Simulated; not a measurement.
**Band extrema and thermoelectric coefficients of AlAs**

How do electrons and holes move in AlAs? Find the band edges, their curvature and the transport coefficients against doping.

Main program and level: unnamed code; DFT PBE, scalar-relativistic, plane waves, norm-conserving pseudopotentials.

## Step 1: Starting point

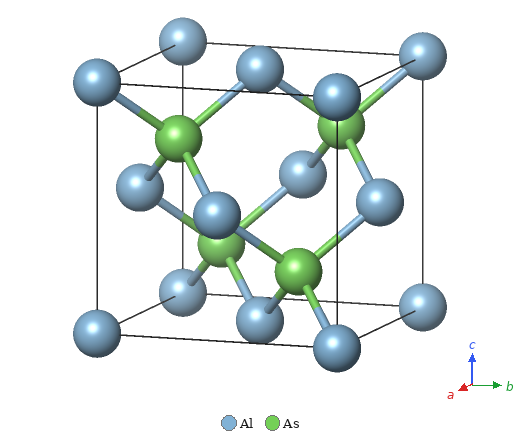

The cell as given, slightly off an axis (aluminium light blue, arsenic green). This picture shows the conventional cell, with its axes. Bonds to atoms that aren't drawn are left out. Some periodic images of atoms are drawn too.

## Step 2: A first look on a coarse mesh

A coarse mesh with broad smearing shows cheaply whether there is a gap and how far the cell is from rest. The later settings follow from it.

input.yaml reads:

```yaml
crystal:
  lattice:
    - [0.0, 2.8304, 2.8304]
    - [2.8304, 0.0, 2.8304]
    - [2.8304, 2.8304, 0.0]
  atoms:
    - { symbol: Al, position: [0.0, 0.0, 0.0] }
    - { symbol: As, position: [0.75, 0.75, 0.75] }
kpoints:
  mp_grid: { grid: [6, 6, 6] }
hamiltonian:
  xc: pbe
  pseudopotentials: { kind: nc }
scf:
  occupations: { method: gaussian, width: 0.05 }
output:
  forces: true
  stress: true
  eigenvalues: true
```

On the command line:

```bash
> dft run input.yaml --threads 4 --pin off --max-ram 9216MiB --backend cpu --events-out ev --progress --plain --runs-dir out
```

Numbers of over 12 decimals in the logs are rounded to 6 here.

The log of the run:

```text
Engine: dft, aarch64-unknown-linux-gnu
Pseudopotentials: kind: nc
Pseudopotential: Al, nc, valence charge 3, recommended cutoff 544.227725 eV (normal), Al.nc.paw
Pseudopotential: As, nc, valence charge 15, recommended cutoff 1142.878222 eV (normal), As.nc.paw
Functional definition: PBE
  parameter kappa = 0.804
  parameter beta = 0.066725
  exchange = pbe_x(kappa = kappa, mu = beta*pi^2/3)
  correlation = pbe_c(beta = beta)
Crystal: 2 atoms, lattice volume = 45.350 Å³
Basis set: ecut = 1142.878222 eV, 3943 PW (Γ), exchange–correlation on 90×90×90 points (8 copies of the dense FFT grid, shifted against one another)
Bands: 13, of which v1, the nominal top of the filled ones, is band 9 counted from 1 (8 counted from 0)
Symmetry: 24 space group operations
Space group: F-43m (ITA 216), of the structure as read, at distance tolerance 3.6e-5 Å
k-points: 16 of 216 (time reversal used)
Non-local potential: Al, projectors of the file, l = 0: 2, l = 1: 2, l = 2: 2
Non-local potential: As, projectors of the file, l = 0: 2, l = 1: 2, l = 2: 2
Initial density: superposition of atomic densities (chi_scale 0.1, normalization cell, long waves kept (reshape's long-wave potential 0.00 eV rms))
Initial wavefunctions: pseudopotential atomic-orbital guess
Functional: x = pbe(κ = 0.804, μ = 0.219515), c = pbe(β = 0.066725)
SCF iter   1: F=—  HF=-3054.596874 eV  |F-HF|=—  |Δ(HF+E_count)|=         —  Δρ=3.70e-2  dr2=6.54e-1  ethr=3.10e-3  ⟨swp⟩=6.3  Hψ=1400  notcnv=0
preconditioner: auto → none  [insulator: Δε(μ)=1.791 eV  Ē_g=10.089 eV  σ=0.050 eV  W_gap=1.00  n_scr=14 (ndim 8)  ℏωp=15.6 eV  f_vac=0.000  D(μ)=0.00/eV (n_scr^D=0)  ε∞_Penn≈3.4]
SCF iter   2: F=—  HF=-3054.473661 eV  |F-HF|=—  |Δ(HF+E_count)|=   1.23e-1  Δρ=1.67e-2  dr2=9.61e-2  ethr=3.10e-3  ⟨swp⟩=2.1  Hψ=398  notcnv=0
SCF iter   3: F=—  HF=-3054.466730 eV  |F-HF|=—  |Δ(HF+E_count)|=   6.93e-3  Δρ=4.17e-3  dr2=7.28e-3  ethr=5.34e-4  ⟨swp⟩=3.0  Hψ=413  notcnv=0
SCF iter   4: F=—  HF=-3054.465677 eV  |F-HF|=—  |Δ(HF+E_count)|=   1.05e-3  Δρ=9.04e-4  dr2=1.13e-4  ethr=4.04e-5  ⟨swp⟩=2.0  Hψ=266  notcnv=0
SCF iter   5: F=—  HF=-3054.465726 eV  |F-HF|=—  |Δ(HF+E_count)|=   4.85e-5  Δρ=7.16e-5  dr2=1.53e-6  ethr=6.27e-7  ⟨swp⟩=3.0  Hψ=371  notcnv=0
SCF iter   6: F=—  HF=-3054.465658 eV  |F-HF|=—  |Δ(HF+E_count)|=   6.77e-5  Δρ=1.08e-5  dr2=3.93e-8  ethr=5.56e-10  ⟨swp⟩=8.6  Hψ=1228  notcnv=0
SCF iter   7: F=-3054.465658 eV  HF=-3054.465658 eV  |F-HF|=3.96e-10  |Δ(HF+E_count)|=   2.13e-8  Δρ=1.57e-6  dr2=5.87e-10  ethr=2.18e-10  ⟨swp⟩=3.0  Hψ=730  notcnv=0
SCF 1 converged in 7 iterations: F = -3054.465658 eV  dr2 = 5.87e-10
SCF converged after 7 iterations
Free energy (F): -3054.465658 eV
Harris-Foulkes:  -3054.465658 eV  (|F-HF|=3.96e-10)
Internal energy: -3054.465658 eV  (E = F + TS)
E sigma→0 (E₀):  -3054.465658 eV
Fermi energy:    7.222514 eV
--- Per-component energies (eV) ---
  E_band       = -264.754839
  E_kinetic    = 2095.700887
  E_local      = -2812.404506  (includes V_loc(G=0)·N_el)
  E_nonlocal   = -1119.828425
  E_hartree    = 1019.372173
  E_xc         = -780.969729
  E_vxc        = -466.967451  (∫ρ·V_xc dr)
  E_ewald      = -1456.336059
  E_smearing   = -0.000000  (= −TS)
  E_closure    = 0.000000  (closes the sum)
  Σ components = -3054.465658   (vs F -3054.465658, Δ=0.00e0)
--- Forces (eV/Å), atoms counted from 1 ---
  atom   1  Al    -0.00000000     0.00000000     0.00000000
  atom   2  As     0.00000000    -0.00000000    -0.00000000
  max |Σ_I F_I| component: 7.40e-17 eV/Å
--- Stress (GPa, compression-positive) ---
        2.611115      -0.000000      -0.000000
        0.000000       2.611115       0.000000
       -0.000000       0.000000       2.611115
  P = ⅓ Tr σ = 2.6111 GPa (26.111 kbar)
--- Band table (eV; the first three rows and the last of 16) ---
  k-point 0: bands = [... 5 lower, -5.3660, 6.5028, 6.5028, 6.5028, 8.5458, 10.7979, 10.7979, 10.7979]
  k-point 1: bands = [... 5 lower, -5.0981, 4.4066, 6.2402, 6.2402, 9.3230, 11.2341, 11.2341, 11.6980]
  k-point 2: bands = [... 5 lower, -4.4202, 2.0132, 5.8403, 5.8403, 8.8688, 11.3731, 11.3731, 14.0024]
  k-point 15: bands = [... 5 lower, -3.3759, 1.3123, 3.5715, 3.8180, 9.6777, 10.6232, 13.6309, 14.3417]
```

Elapsed: 1.1 s, on 4 threads of Arm Neoverse V1, shared host; peak memory 0.32 GiB; 3.9 s of CPU time.

The column dr2 measures how far the density is from self-consistency, as an energy; F and HF (Harris–Foulkes) agree once it is small.

This step gave:

```
free energy                         : -3054.4657 eV
pressure                            : 2.611 GPa
energy per atom                     : -1527.2328 eV
volume per atom                     : 22.67 Å³
VBM k                               : 0, 0, 0
CBM k                               : 0, -0.5, -0.5
gap on the ground-state mesh        : 1.439 eV
direct gap on the ground-state mesh : 2.043 eV
```

The cell starts compressed (2.6 GPa), and the mesh shows a gap of 1.44 eV.

## Step 3: Run at the given cell

The cell keeps its given size, so that the results do not carry the functional's error in volume. Symmetry or small forces leave the ions in place.

input.yaml, the sections that differ from step 2:

```yaml
kpoints:
  mp_grid: { grid: [8, 8, 8] }
scf:
  occupations: { method: gaussian, width: 0.02 }
output:
  forces: true
  stress: true
  eigenvalues: true
  populations: true
  write_density: true
  write_potential: true
  elf: true
  volumetric_format: npy
# crystal, hamiltonian: as in step 2
```

The log of the run:

```text
[...]
Crystal: 2 atoms, lattice volume = 45.350 Å³
Basis set: ecut = 1142.878222 eV, 3943 PW (Γ), exchange–correlation on 90×90×90 points (8 copies of the dense FFT grid, shifted against one another)
Bands: 13, of which v1, the nominal top of the filled ones, is band 9 counted from 1 (8 counted from 0)
Symmetry: 24 space group operations
[...]
k-points: 29 of 512 (time reversal used)
[...]
SCF iter   1: F=—  HF=-3054.605087 eV  |F-HF|=—  |Δ(HF+E_count)|=         —  Δρ=3.68e-2  dr2=6.45e-1  ethr=3.10e-3  ⟨swp⟩=6.1  Hψ=2534  notcnv=0
[...]
SCF iter   7: F=-3054.476113 eV  HF=-3054.476113 eV  |F-HF|=1.66e-10  |Δ(HF+E_count)|=   2.24e-8  Δρ=1.38e-6  dr2=5.03e-10  ethr=2.09e-10  ⟨swp⟩=6.7  Hψ=2185  notcnv=0
SCF 1 converged in 7 iterations: F = -3054.476113 eV  dr2 = 5.03e-10
SCF converged after 7 iterations
Free energy (F): -3054.476113 eV
[...]
Internal energy: -3054.476113 eV  (E = F + TS)
E sigma→0 (E₀):  -3054.476113 eV
Fermi energy:    7.218982 eV
[...]
--- Stress (GPa, compression-positive) ---
        2.593860       0.000000      -0.000000
       -0.000000       2.593860       0.000000
       -0.000000       0.000000       2.593860
  P = ⅓ Tr σ = 2.5939 GPa (25.939 kbar)
--- Band table (eV; the first three rows and the last of 29) ---
  k-point 0: bands = [... 5 lower, -5.3711, 6.4977, 6.4977, 6.4977, 8.5416, 10.7964, 10.7964, 10.7964]
  k-point 1: bands = [... 5 lower, -5.2184, 5.0714, 6.3370, 6.3370, 9.2892, 11.0783, 11.0783, 11.1998]
  k-point 2: bands = [... 5 lower, -4.7948, 3.1145, 6.0198, 6.0198, 9.1133, 11.4202, 11.4202, 12.9489]
  k-point 28: bands = [... 5 lower, -3.3746, 1.4139, 3.3261, 3.6799, 10.8305, 12.1437, 12.2088, 12.5692]
--- Löwdin populations: 2 sites ---
  site symbol       q [e]
     0     Al      2.6730
     1     As     15.2736
  spilling = 0.002962 (of n_electrons = 18.000000)
```

Wall time 2.6 s (4 threads); peak memory 0.38 GiB.

This step gave:

```yaml
free_energy: -3054.4761 eV
pressure: 2.594 GPa
energy_per_atom: -1527.2381 eV
gap_on_the_ground_state_mesh: 1.443 eV
direct_gap_on_the_ground_state_mesh: 2.044 eV
```

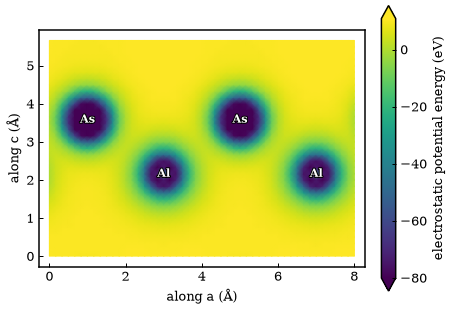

Electrostatic potential energy in the ac plane of a cell with a along [110], b along [-110] and c along [001] of the cube at fractional y = 0.000, with atoms of Al and As within 0.2 Å of it. With pseudopotentials it is smooth inside the atoms' cores, unlike the true potential. The map starts off the cell's origin, so that atoms lie inside it.

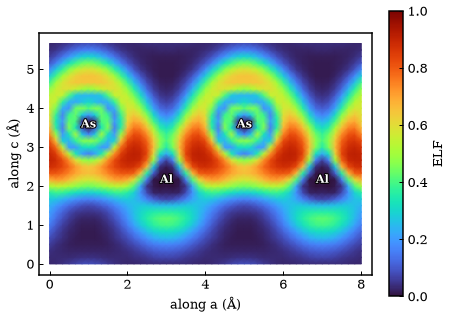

ELF in the ac plane of a cell with a along [110], b along [-110] and c along [001] of the cube at fractional y = 0.000, with atoms of Al and As within 0.2 Å of it. It is the smooth field of the valence electrons, not physical close to the nuclei. The map starts off the cell's origin, so that atoms lie inside it.

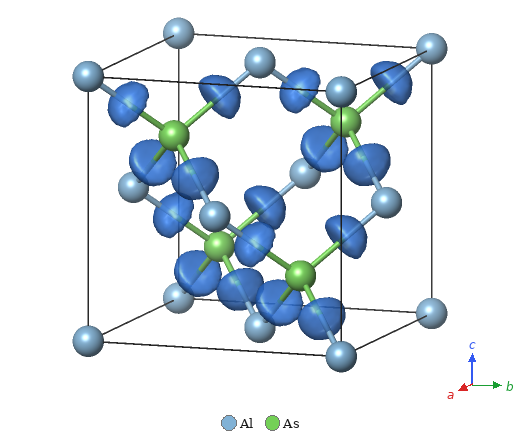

Surface of ELF = 0.83. Bonds to atoms that aren't drawn are left out.

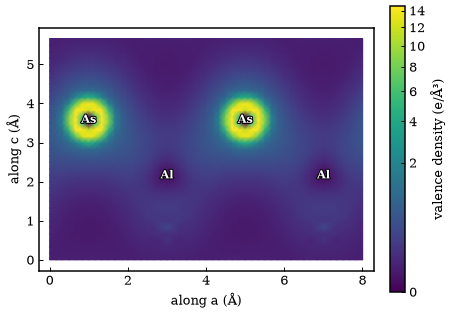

Valence density in the ac plane of a cell with a along [110], b along [-110] and c along [001] of the cube at fractional y = 0.000, with atoms of Al and As within 0.2 Å of it. It is the smooth field of the valence electrons, not physical close to the nuclei. The map starts off the cell's origin, so that atoms lie inside it. The colour scale is stretched toward low values.

## Step 4: Band mesh and path

Transport needs the bands over the whole zone. They are solved at fixed density on 16×16×16 points, with empty bands.

input.yaml, the sections that differ from step 3:

```yaml
kpoints:
  mp_grid: { grid: [8, 8, 8] }
  band_path:
    path:
      - [[0.0, 0.0, 0.0], [-0.5, -0.5, 0.0], [-0.375, -0.375, 0.25]]
      - [[-0.375, 0.0, 0.375], [0.0, 0.0, 0.0], [0.0, 0.0, 0.5], [-0.5, -0.25, 0.25], [-0.5, -0.5, 0.0]]
    npoints: 8
scf:
  occupations: { method: gaussian, width: 0.01 }
  n_extra_bands: 8
output:
  eigenvalues: true
  boltztrap: { nscf_kmesh: [16, 16, 16] }
checkpoint:
  read: start.run
  write: ck
  compress: false
  write_wavefunctions: false
  write_every: 100000
# crystal, hamiltonian: as in step 3
```

The log of the run:

```text
Warning: checkpoint.read: basis.xc_grid differs: saved 2, current 1 (points along each axis for each point of the dense box; where the key is left out runs that use forces, runs that use the stress, dielectric runs by a finite field, finite-displacement phonons, runs of phonons.displacement_patterns under a GGA or a meta-GGA, phonons by method: dfpt, dielectric runs by the response, runs on support functions, runs on [...]
[...]
Crystal: 2 atoms, lattice volume = 45.350 Å³
Basis set: ecut = 1142.878222 eV, 3943 PW (Γ)
Bands: 17, of which v1, the nominal top of the filled ones, is band 9 counted from 1 (8 counted from 0)
Symmetry: 24 space group operations
[...]
k-points: 29 of 512 (time reversal used)
[...]
iter 1 solved again at ethr=1.28e-7 eV; its pass at ethr=3.10e-3 eV (dr2=2.30e-5 eV) is discarded
SCF iter   1: F=—  HF=-3054.476110 eV  |F-HF|=—  |Δ(HF+E_count)|=         —  Δρ=1.87e-6  dr2=7.22e-10  ethr=1.28e-7  ⟨swp⟩=3.7  Hψ=4821  notcnv=0
eigensolver tolerance schedule: the retry pair's looser diagonalisation over-reported the residual by 31843.91 of it (diagonalisation noise at an unbounded share of the residual, at the tolerance the schedule requests for it); recorded, not acted on — ethr = c·dr2/N_el stays at c = 1.0e-1
[...]
SCF iter   2: F=-3054.476110 eV  HF=-3054.476110 eV  |F-HF|=1.06e-10  |Δ(HF+E_count)|=   1.16e-8  Δρ=5.98e-7  dr2=7.59e-11  ethr=4.01e-12  ⟨swp⟩=5.5  Hψ=2090  notcnv=0
SCF 1 converged in 2 iterations: F = -3054.476110 eV  dr2 = 7.59e-11
NSCF: frozen V_eff on 50 k-points
[...]
SCF converged after 2 iterations
Free energy (F): -3054.476110 eV
[...]
Internal energy: -3054.476110 eV  (E = F + TS)
E sigma→0 (E₀):  -3054.476110 eV
Fermi energy:    7.218983 eV
[...]
--- Band table (eV; the first three rows and the last of 29) ---
  k-point 0: bands = [... 5 lower, -5.3711, 6.4977, 6.4977, 6.4977, 8.5416, 10.7964, 10.7964, 10.7964, ... 4 higher]
  k-point 1: bands = [... 5 lower, -5.2184, 5.0714, 6.3370, 6.3370, 9.2892, 11.0783, 11.0783, 11.1998, ... 4 higher]
  k-point 2: bands = [... 5 lower, -4.7948, 3.1145, 6.0198, 6.0198, 9.1133, 11.4202, 11.4202, 12.9489, ... 4 higher]
  k-point 28: bands = [... 5 lower, -3.3746, 1.4139, 3.3261, 3.6799, 10.8305, 12.1437, 12.2088, 12.5692, ... 4 higher]
```

Wall time 11 s (4 threads); peak memory 0.48 GiB; 44 s of CPU time.

Electronic bands along the path, in eV, zero at the Fermi level of the run; v1 is the highest filled band, c1 the lowest empty one:

| point | v3 | v2 | v1 | c1 | c2 | c3 | c4 |
| --- | --- | --- | --- | --- | --- | --- | --- |
| Γ | -0.72 | -0.72 | -0.72 | 1.32 | 3.58 | 3.58 | 3.58 |
| X | -6.15 | -2.89 | -2.89 | 0.72 | 1.58 | 9.61 | 9.61 |
| U | -5.89 | -4.13 | -2.52 | 1.52 | 4.26 | 7.46 | 7.61 |
| jump to K | -5.89 | -4.13 | -2.52 | 1.52 | 4.26 | 7.46 | 7.61 |
| Γ | -0.72 | -0.72 | -0.72 | 1.32 | 3.58 | 3.58 | 3.58 |
| L | -6.29 | -1.54 | -1.54 | 1.42 | 3.97 | 3.97 | 7.04 |
| W | -5.80 | -3.89 | -3.54 | 3.61 | 4.92 | 4.99 | 5.35 |
| X | -6.15 | -2.89 | -2.89 | 0.72 | 1.58 | 9.61 | 9.61 |

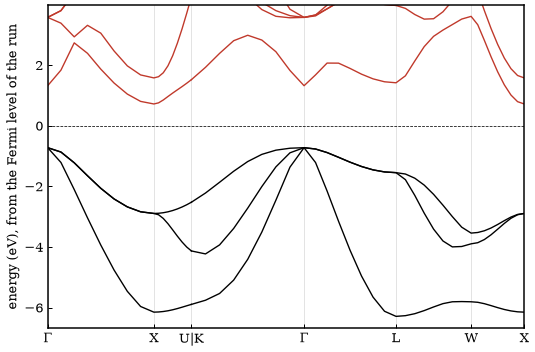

Electronic bands along the path; lines of filled and empty bands in two colours.

The path shows an indirect gap of 1.44 eV (valence top at Γ, conduction bottom at X). The least direct gap is 2.04 eV.

## Step 5: Curvature at the band edges

Central differences along 13 directions give the curvature at each extremum. Two step lengths are used, which the caption names.

input.yaml, the sections that differ from step 4:

```yaml
kpoints:
  mp_grid: { grid: [8, 8, 8] }
output:
  eigenvalues: true
  eigenstates:
    kpoints:
      - [0.0, -0.5, -0.5]
      - [0.0, -0.496396223, -0.496396223]
      - [0.003603777, -0.5, -0.496396223]
      - [0.003603777, -0.496396223, -0.5]
      - [0.002548255, -0.497451745, -0.494903489]
      - [-0.002548255, -0.497451745, -0.5]
      - [0.002548255, -0.494903489, -0.497451745]
      - [-0.002548255, -0.5, -0.497451745]
      [... 204 more points cut here ...]
# crystal, hamiltonian, scf, checkpoint: as in step 4
```

The log of the run:

```text
[...]
Crystal: 2 atoms, lattice volume = 45.350 Å³
Basis set: ecut = 1142.878222 eV, 3943 PW (Γ)
Bands: 17, of which v1, the nominal top of the filled ones, is band 9 counted from 1 (8 counted from 0)
Symmetry: 24 space group operations
[...]
k-points: 29 of 512 (time reversal used)
[...]
SCF iter   2: F=-3054.476110 eV  HF=-3054.476110 eV  |F-HF|=1.06e-10  |Δ(HF+E_count)|=   1.16e-8  Δρ=5.98e-7  dr2=7.59e-11  ethr=4.01e-12  ⟨swp⟩=5.5  Hψ=2090  notcnv=0
SCF 1 converged in 2 iterations: F = -3054.476110 eV  dr2 = 7.59e-11
[...]
SCF converged after 2 iterations
Free energy (F): -3054.476110 eV
[...]
Internal energy: -3054.476110 eV  (E = F + TS)
E sigma→0 (E₀):  -3054.476110 eV
Fermi energy:    7.218983 eV
[...]
--- Band table (eV; the first three rows and the last of 29) ---
  k-point 0: bands = [... 5 lower, -5.3711, 6.4977, 6.4977, 6.4977, 8.5416, 10.7964, 10.7964, 10.7964, ... 4 higher]
  k-point 1: bands = [... 5 lower, -5.2184, 5.0714, 6.3370, 6.3370, 9.2892, 11.0783, 11.0783, 11.1998, ... 4 higher]
  k-point 2: bands = [... 5 lower, -4.7948, 3.1145, 6.0198, 6.0198, 9.1133, 11.4202, 11.4202, 12.9489, ... 4 higher]
  k-point 28: bands = [... 5 lower, -3.3746, 1.4139, 3.3261, 3.6799, 10.8305, 12.1437, 12.2088, 12.5692, ... 4 higher]
```

It took 14 s on 4 threads; peak memory 0.58 GiB; 55 s of CPU time.

Numbers from this step:

```yaml
gap: 1.443 eV
least_direct_gap_at_the_extrema: 2.044 eV
```

Principal masses from central differences at 0.008 and 0.03 1/Å; none where several bands meet, where no mass tensor could be fitted or where the gap at the point is too small for a parabola. Band extrema:

| band | point | k1 | k2 | k3 | valleys in the zone | degeneracy | E - E_VBM (eV) | direct gap there (eV) | m1 (m_e) | m2 (m_e) | m3 (m_e) | DOS mass of one valley (m_e) | conductivity mass (m_e) | non-parabolicity (1/eV) |
| --- | --- | --- | --- | --- | --- | --- | --- | --- | --- | --- | --- | --- | --- | --- |
| conduction | X | 0 | -0.5 | -0.5 | 3 | 1 | 1.443 | 3.612 | 0.238 | 0.238 | 0.855 | 0.365 | 0.314 | - |
| conduction | Γ | 0 | 0 | 0 | 1 | 1 | 2.044 | 2.044 | 0.113 | 0.113 | 0.113 | 0.113 | 0.113 | 0.63 |
| conduction | L | 0 | 0 | -0.5 | 4 | 1 | 2.142 | 2.965 | 0.143 | 0.143 | 1.66 | 0.325 | 0.206 | - |
| valence | Γ | 0 | 0 | 0 | 1 | 3 | 0 | 2.044 | - | - | - | - | - | - |

Cartesian directions of the cell. Directional masses, by row:

| band | point | branch from the edge | offset from the edge (eV) | m along 100 (m_e) | m along 010 (m_e) | m along 001 (m_e) | m along 110 (m_e) | m along 101 (m_e) | m along 011 (m_e) | m along 111 (m_e) |
| --- | --- | --- | --- | --- | --- | --- | --- | --- | --- | --- |
| conduction | X | 1 | 0 | 0.855 | 0.238 | 0.238 | 0.372 | 0.372 | 0.238 | 0.314 |
| conduction | Γ | 1 | 0 | 0.113 | 0.113 | 0.113 | 0.113 | 0.113 | 0.113 | 0.113 |
| conduction | L | 1 | 0 | 0.206 | 0.206 | 0.206 | 0.367 | 0.143 | 0.143 | 0.16 |
| valence | Γ | 1 | 0 | 0.48 | 0.48 | 0.48 | 5.1 | 5.1 | 5.1 | 1.21 |
| valence | Γ | 2 | 0 | 0.48 | 0.48 | 0.48 | 0.48 | 0.48 | 0.48 | 1.21 |
| valence | Γ | 3 | 0 | 0.119 | 0.119 | 0.119 | 0.0972 | 0.0972 | 0.0972 | 0.0916 |

The band alignment (eV, zero at the valence-band maximum):

|  | energy (eV) |
| --- | --- |
| conduction X | 1.44 |
| conduction Γ | 2.04 |
| conduction L | 2.14 |
| valence Γ | 0.00 |
| valence Γ | 0.00 |
| valence Γ | 0.00 |

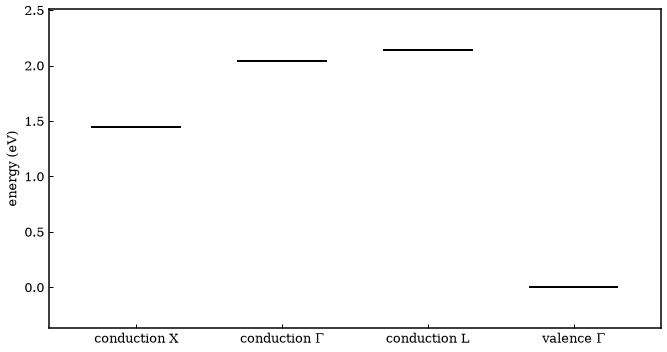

Band alignment.

The refined gap is 1.443 eV, within a few meV of the value on the ground-state mesh. The valence top is threefold here, which spin–orbit coupling would split.

(Part 1 of 2 ends here.)

[Launcher and loader lines and one remark on files are left out of these logs.]

[Logs are printed without paths, hosts, clocks, repeated set-up lines and the standing remarks that a program may print on its own settings, such as how far it seeks lower states.]

[Hosts, paths, dates, database ids (printed as entryN), source tags and the programs' standing remarks are cut or masked in the printed files.]
